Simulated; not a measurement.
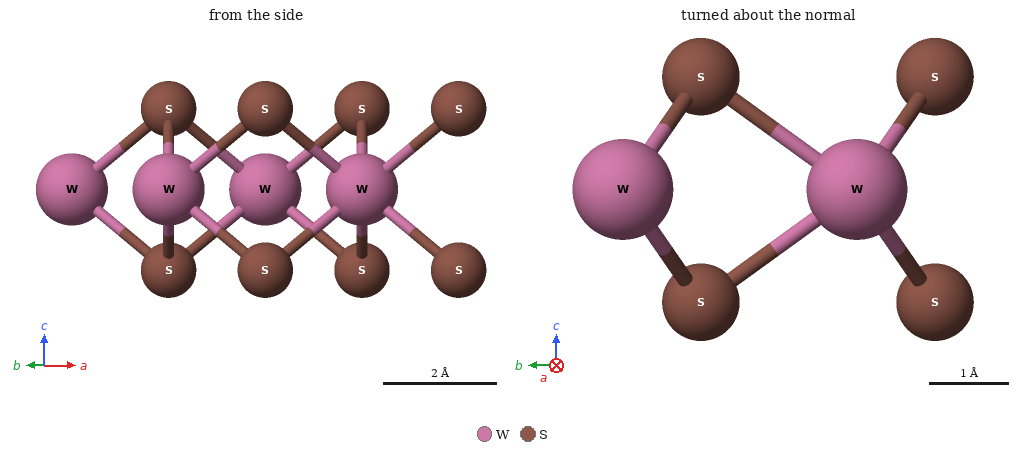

A ball-and-stick picture of a periodic sheet, seen from the side and turned about the normal. The surface normal points up in side views; the vacuum is left out. 2×2 cells are drawn in the plane, with atoms at the edges repeated.

The cell holds 1 W, 2 S.

Q: What is exposed at the top and at the bottom?

A: The top face ends in S, the bottom face in S. The two faces are alike.

Q: How far apart are the outermost atoms along the normal?

A: About 2.9 Å from the lowest to the highest atom.

Q: Count the planes and say what each contains, starting at the top.

A: Three planes: S / W / S.

Q: What does the bonding look like?

A: Each W atom is coordinated by six S in a distorted trigonal prismatic arrangement at about 2.4 Å. About every S there are three W in a trigonal pyramidal arrangement at about 2.4 Å. Not all metal-metal contacts are counted. The bonds build WS2 layers parallel to the surface.

Starting structure: a structure listed in the Materials Project. The cell was then strained or its atoms displaced on purpose. It went into a calculation with the program.

At this level of theory the run's own cell isn't at rest (forces up to 0.7 eV/Å), so its distances can differ from those at equilibrium, the more so the softer the solid.

The PBEsol single point behind this (3 atoms in its input) took 5.3 s of wall time on one thread of Intel Xeon 6975P-C (Granite Rapids), with a peak memory of 0.45 GiB. The command was `dft run input.yaml --threads 1 --pin off --max-ram 2560MiB --backend cpu --events-out ev --progress --plain --runs-dir out`. The host was shared, so the time is rough. The program was a development build.
